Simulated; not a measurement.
**BH₃Cl (doublet): one geometry, many settings at distance Cl1–H2 along a hydrogen transfer = 1.548 Å**

What do other methods and options give for BH₃Cl (doublet) at this geometry, and how long do they take?

Method: the settings change from run to run; program: unnamed code, Gaussian basis.

15 further runs of the same task are left out: 9 for a known fault of the program, 4 that didn't finish, 2 set aside as unsound or not needed.

## Step 1: The geometry

The geometry derives from fragments relaxed apart (PBE0/def2-TZVP) and kept rigid, so it is no stationary point. A hydrogen atom is moved between rigid fragments.

5 atoms, charge 0, spin multiplicity 2.

Atoms are counted from 1 here; the program's logs count them from 0.

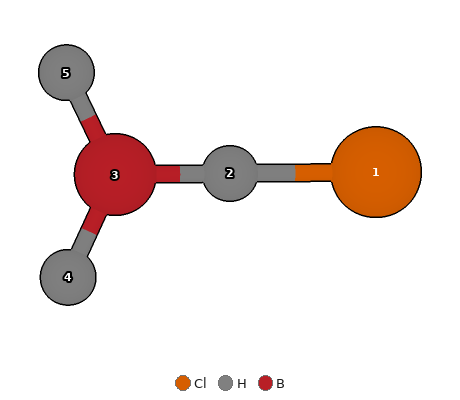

The structure; chlorine orange, hydrogen grey, boron red; atoms are numbered from 1 in the order of the file.

## Step 2: MRCISD+Q(9,5)/STO-3G

in.yaml

```yaml
crystal:
  periodic: [false, false, false]
  atoms:
    - {symbol: Cl, position_ang: [-0.771533, 0.000000, 0.000000]}
    - {symbol: H, position_ang: [0.776467, 0.000000, 0.000000]}
    - {symbol: B, position_ang: [1.991467, 0.000000, 0.000000]}
    - {symbol: H, position_ang: [2.500540, 0.000000, 1.077008]}
    - {symbol: H, position_ang: [2.500540, 0.000000, -1.077008]}
basis:
  gaussian: {orbitals: STO-3G}
magnetization: {spin_polarized: false, initial_magnetization: 1}
correlation: {method: fic_mrcisd_q, electrons: all, active_space: {window: {electrons: 9, orbitals: 5}, states: [{multiplicity: 2, weights: [1, 1, 1]}], root: 1}}
```

Started as:

```sh
$ dft run in.yaml --threads 1 --pin off --events-out ev --progress --plain --max-ram 2393MiB
```

Output:

```text
Functional definition: HF
  name "HF"
  cite "Fock, Z. Phys. 61, 126 (1930) doi:10.1007/BF01340294"
  parent pbe
  exchange = exact_x
  correlation = 0
267 factors; integrals over basis functions are off by at most 3.8e-8 eV
mean field evaluation 1: about -13074.2763 eV, gradient 1.5e1 eV
mean field evaluation 2: about -13074.3065 eV, gradient 1.5e1 eV
mean field evaluation 4: about -13076.8665 eV, gradient 1.7e0 eV
mean field evaluation 8: about -13076.9192 eV, gradient 2.3e-2 eV
mean field evaluation 16: about -13076.8103 eV, gradient 3.0e0 eV
mean field evaluation 32: about -13076.8863 eV, gradient 4.6e-1 eV
mean field -13076.91917339 eV, -480.5679157677 hartree, gradient 9.9e-7 eV, S^2 0.750000; 3 other end points of the search recorded, 0 dependent functions left out
reference -13076.91917339 eV, -480.5679157677 hartree; 13, 12 occupied and 4, 5 virtual orbitals, 267 factors
state -13076.86869362 eV, -480.5660606704 hartree
state -13075.04252414 eV, -480.4989501801 hartree
state -13075.01302182 eV, -480.4978659898 hartree
contracted CI cycle   1: correlation 0.00000000 eV, 0.0000000000 hartree, residual 8.70e0 eV
contracted CI cycle   2: correlation -1.54152028 eV, -0.0566498253 hartree, residual 1.86e0 eV
contracted CI cycle   3: correlation -1.59124697 eV, -0.0584772476 hartree, residual 5.27e-1 eV
contracted CI cycle   4: correlation -1.59358326 eV, -0.0585631047 hartree, residual 1.13e-1 eV
contracted CI cycle   5: correlation -1.59373568 eV, -0.0585687060 hartree, residual 2.94e-2 eV
contracted CI cycle   6: correlation -1.59374916 eV, -0.0585692014 hartree, residual 8.20e-3 eV
contracted CI cycle   7: correlation -1.59375030 eV, -0.0585692432 hartree, residual 2.47e-3 eV
state -13076.86869362 eV, -480.5660606704 hartree; corrected -13078.52486448 eV, -480.6269238272 hartree
contracted CI cycle   1: correlation 0.00000000 eV, 0.0000000000 hartree, residual 8.56e0 eV
contracted CI cycle   2: correlation -1.40707897 eV, -0.0517091984 hartree, residual 1.84e0 eV
contracted CI cycle   3: correlation -1.44980924 eV, -0.0532795070 hartree, residual 5.22e-1 eV
contracted CI cycle   4: correlation -1.45168448 eV, -0.0533484207 hartree, residual 1.06e-1 eV
contracted CI cycle   5: correlation -1.45179703 eV, -0.0533525566 hartree, residual 2.97e-2 eV
contracted CI cycle   6: correlation -1.45180911 eV, -0.0533530008 hartree, residual 9.45e-3 eV
contracted CI cycle   7: correlation -1.45181061 eV, -0.0533530557 hartree, residual 3.80e-3 eV
contracted CI cycle   8: correlation -1.45181079 eV, -0.0533530626 hartree, residual 1.24e-3 eV
state -13075.04252414 eV, -480.4989501801 hartree; corrected -13076.54002071 eV, -480.5539821638 hartree
contracted CI cycle   1: correlation 0.00000000 eV, 0.0000000000 hartree, residual 8.56e0 eV
contracted CI cycle   2: correlation -1.40727471 eV, -0.0517163917 hartree, residual 1.85e0 eV
contracted CI cycle   3: correlation -1.44988229 eV, -0.0532821914 hartree, residual 5.22e-1 eV
contracted CI cycle   4: correlation -1.45176768 eV, -0.0533514783 hartree, residual 1.07e-1 eV
contracted CI cycle   5: correlation -1.45188472 eV, -0.0533557794 hartree, residual 3.11e-2 eV
contracted CI cycle   6: correlation -1.45189905 eV, -0.0533563060 hartree, residual 1.08e-2 eV
contracted CI cycle   7: correlation -1.45190154 eV, -0.0533563976 hartree, residual 5.62e-3 eV
contracted CI cycle   8: correlation -1.45190221 eV, -0.0533564221 hartree, residual 3.26e-3 eV
contracted CI cycle   9: correlation -1.45190243 eV, -0.0533564300 hartree, residual 1.74e-3 eV
state -13075.01302182 eV, -480.4978659898 hartree; corrected -13076.51068925 eV, -480.5529042527 hartree
WARN: 2 active orbitals are nearly empty or full. The corrections depend on them more than the energy does, and are more stable in an active space without them
Total energy: -13076.54002071 eV, -480.5539821638 hartree
```

Wall time 1.1 s (1 thread of Arm Neoverse V1, shared host).

From the report: 2 determinants; active occupations (of the averaged states) 2.00, 2.00, 1.67, 1.67, 1.67. The report marks this result as in doubt.

## Step 3: HF/def2-SVP

in.yaml

```yaml
crystal:
  periodic: [false, false, false]
  atoms:
    - {symbol: Cl, position_ang: [-0.771533, 0.000000, 0.000000]}
    - {symbol: H, position_ang: [0.776467, 0.000000, 0.000000]}
    - {symbol: B, position_ang: [1.991467, 0.000000, 0.000000]}
    - {symbol: H, position_ang: [2.500540, 0.000000, 1.077008]}
    - {symbol: H, position_ang: [2.500540, 0.000000, -1.077008]}
basis:
  gaussian: {orbitals: def2-SVP, fitting: {mean_field: def2-universal-jkfit}}
magnetization: {spin_polarized: true, initial_magnetization: 1}
hamiltonian: {xc: hf}
accuracy: high
scf: {lower_state_search: off}
output: {orbitals: {seedname: orbitals}}
```

Launched as before.

Output:

```text
Functional definition: HF
  name "HF"
  cite "Fock, Z. Phys. 61, 126 (1930) doi:10.1007/BF01340294"
  parent pbe
  exchange = exact_x
  correlation = 0
these checks for a lower state are left out or cut short: stability, starts, cluster_reference, orbital_swaps, neighbouring_geometries, increment
257 factors; integrals over basis functions are off by at most 2.6e-1 eV
mean field evaluation 1: about -13214.0488 eV, gradient 1.1e1 eV
mean field evaluation 2: about -13215.1622 eV, gradient 4.5e0 eV
mean field evaluation 4: about -13215.4048 eV, gradient 7.9e-1 eV
mean field evaluation 8: about -13215.4254 eV, gradient 2.5e-8 eV
mean field -13215.42542240 eV, -485.6579265362 hartree, gradient 2.5e-8 eV, S^2 0.768268; 0 other end points of the search recorded, 0 dependent functions left out
reference -13215.42542240 eV, -485.6579265362 hartree; 13, 12 occupied and 34, 35 virtual orbitals, 257 factors
Total energy: -13215.42542240 eV, -485.6579265362 hartree
Checks for a lower state left out: stability, starts, cluster_reference, orbital_swaps, neighbouring_geometries, increment
```

Wall time 0.18 s (1 thread of Arm Neoverse V1, shared host).

From the report: ⟨S²⟩ of the determinant 0.768 (pure doublet: 0.75).

## Step 4: CCSD on ROHF/def2-SVP

in.yaml

```yaml
crystal:
  periodic: [false, false, false]
  atoms:
    - {symbol: Cl, position_ang: [-0.771533, 0.000000, 0.000000]}
    - {symbol: H, position_ang: [0.776467, 0.000000, 0.000000]}
    - {symbol: B, position_ang: [1.991467, 0.000000, 0.000000]}
    - {symbol: H, position_ang: [2.500540, 0.000000, 1.077008]}
    - {symbol: H, position_ang: [2.500540, 0.000000, -1.077008]}
basis:
  gaussian: {orbitals: def2-SVP}
magnetization: {spin_polarized: false, initial_magnetization: 1}
correlation: {method: ccsd, electrons: outside_noble_gas}
scf: {omitted_lower_state_checks: [cluster_reference]}
output: {forces: true}
```

The command is unchanged.

Output:

```text
Functional definition: HF
  name "HF"
  cite "Fock, Z. Phys. 61, 126 (1930) doi:10.1007/BF01340294"
  parent pbe
  exchange = exact_x
  correlation = 0
these checks for a lower state are left out or cut short: cluster_reference
459 factors; integrals over basis functions are off by at most 1.7e-3 eV
mean field evaluation 1: about -13213.9082 eV, gradient 1.3e1 eV
mean field evaluation 2: about -13213.9328 eV, gradient 1.3e1 eV
mean field evaluation 4: about -13215.1655 eV, gradient 1.6e0 eV
mean field evaluation 8: about -13215.2219 eV, gradient 4.5e-1 eV
mean field evaluation 16: about -13215.2269 eV, gradient 1.6e-6 eV
mean field -13215.22694087 eV, -485.6506324744 hartree, gradient 1.6e-6 eV, S^2 0.750000; 1 other end points of the search recorded, 0 dependent functions left out
6 core orbitals not correlated: weight in the atoms' cores, before any rotation towards them, 1.000 or more for the frozen orbitals, at most 0.000 for the correlated occupied ones
reference -13215.22694087 eV, -485.6506324744 hartree; 7, 6 occupied and 34, 35 virtual orbitals, 459 factors
second order -6.08922583 eV of doubles, -0.11537936 eV of singles
cycle   1  -6.92859258 eV  change   -7.2e-1 eV  update   5.5e-2
cycle   2  -7.14442576 eV  change   -2.2e-1 eV  update   1.8e-2
cycle   3  -7.16314647 eV  change   -1.9e-2 eV  update   7.4e-3
cycle   4  -7.16239624 eV  change    7.5e-4 eV  update   3.6e-3
cycle   5  -7.16154985 eV  change    8.5e-4 eV  update   1.8e-3
cycle   6  -7.16137622 eV  change    1.7e-4 eV  update   6.1e-4
cycle   7  -7.16140612 eV  change   -3.0e-5 eV  update   2.0e-4
cycle   8  -7.16144479 eV  change   -3.9e-5 eV  update   7.8e-5
cycle   9  -7.16143890 eV  change    5.9e-6 eV  update   2.9e-5
cycle  10  -7.16143524 eV  change    3.7e-6 eV  update   1.1e-5
cycle  11  -7.16143626 eV  change   -1.0e-6 eV  update   4.6e-6
cycle  12  -7.16143717 eV  change   -9.1e-7 eV  update   1.8e-6
cycle  13  -7.16143806 eV  change   -8.8e-7 eV  update   5.9e-7
the calculation of the forces begins
mean field evaluation 32: about -13215.2269 eV, gradient 1.6e-6 eV
Total energy: -13222.38837892 eV, -485.9138104687 hartree
Atom 0 at    -0.771533     0.000000     0.000000 Å, force    -1.581699     0.000000    -0.000000 eV/Å
Atom 1 at     0.776467     0.000000     0.000000 Å, force    -0.264630     0.000000     0.000000 eV/Å
Atom 2 at     1.991467     0.000000     0.000000 Å, force     1.355706    -0.000000    -0.000000 eV/Å
Atom 3 at     2.500540     0.000000     1.077008 Å, force     0.245311    -0.000000     0.084904 eV/Å
Atom 4 at     2.500540     0.000000    -1.077008 Å, force     0.245311    -0.000000    -0.084904 eV/Å
Dipole moment:     0.389742     0.000000    -0.000000 e Å
Checks for a lower state left out: cluster_reference
```

Wall time 3.4 s (1 thread of Arm Neoverse V1, shared host).

From the report: correlation -7.1614 eV; T1 0.016; largest double amplitude 0.05.

## Step 5: BCCD(T)/cc-pVDZ

in.yaml, as its differences from that of step 4:

```diff
@@ -9,6 +9,5 @@
 basis:
-  gaussian: {orbitals: def2-SVP}
+  gaussian: {orbitals: cc-pVDZ}
 magnetization: {spin_polarized: false, initial_magnetization: 1}
-correlation: {method: ccsd, electrons: outside_noble_gas}
-scf: {omitted_lower_state_checks: [cluster_reference]}
-output: {forces: true}
+hamiltonian: {xc: {name: r2SCAN}}
+correlation: {method: bccd_t, electrons: outside_noble_gas}
```

The command is unchanged.

Output:

```text
Functional definition: r2SCAN
  name "r2SCAN"
  cite "Furness, Kaplan, Ning, Perdew & Sun, J. Phys. Chem. Lett. 11, 8208 (2020) doi:10.1021/acs.jpclett.0c02405"
  cite "Furness, Kaplan, Ning, Perdew & Sun, J. Phys. Chem. Lett. 11, 9248 (2020) doi:10.1021/acs.jpclett.0c03077"
  parent r2scan
  parameter k0 = 0.174
  parameter k1 = 0.065
  parameter a1 = 4.9479
  exchange = r2scan_x(k0 = k0, k1 = k1, a1 = a1)
  correlation = r2scan_c
455 factors; integrals over basis functions are off by at most 1.5e-3 eV
mean field evaluation 1: about -13242.8615 eV, gradient 1.1e1 eV
mean field evaluation 2: about -13242.8618 eV, gradient 1.1e1 eV
mean field evaluation 4: about -13243.4013 eV, gradient 4.2e0 eV
mean field evaluation 8: about -13243.4654 eV, gradient 2.1e-2 eV
mean field evaluation 16: about -13243.4654 eV, gradient 3.1e-6 eV
mean field -13243.46540447 eV, -486.6883768711 hartree, gradient 3.1e-6 eV, S^2 0.750000; 0 other end points of the search recorded, 0 dependent functions left out
mean field evaluation 32: about -13206.3363 eV, gradient 1.8e1 eV
mean field evaluation 64: about -13215.3672 eV, gradient 1.6e0 eV
6 core orbitals not correlated: weight in the atoms' cores, before any rotation towards them, 1.000 or more for the frozen orbitals, at most 0.000 for the correlated occupied ones
reference -13219.64204539 eV, -485.8128845729 hartree; 7, 6 occupied and 34, 35 virtual orbitals, 455 factors
second order -6.33676046 eV of doubles, -0.26542166 eV of singles
cycle   1  -7.23385472 eV  change   -6.3e-1 eV  update   5.6e-2
cycle   2  -7.39991196 eV  change   -1.7e-1 eV  update   2.1e-2
cycle   3  -7.45546753 eV  change   -5.6e-2 eV  update   9.3e-3
cycle   4  -7.45597580 eV  change   -5.1e-4 eV  update   4.3e-3
cycle   5  -7.45503695 eV  change    9.4e-4 eV  update   2.1e-3
cycle   6  -7.45460245 eV  change    4.3e-4 eV  update   7.9e-4
cycle   7  -7.45457825 eV  change    2.4e-5 eV  update   2.7e-4
cycle   8  -7.45467264 eV  change   -9.4e-5 eV  update   1.1e-4
cycle   9  -7.45466907 eV  change    3.6e-6 eV  update   3.7e-5
cycle  10  -7.45466261 eV  change    6.5e-6 eV  update   1.3e-5
perturbative correction -0.12958453 eV, -0.0047621435 hartree
Total energy: -13227.22629252 eV, -486.0916005143 hartree
```

Wall time 6 s (1 thread of Arm Neoverse V1, shared host).

From the report: correlation -7.5842 eV; largest double amplitude 0.04.

[end of part 1 of 2]
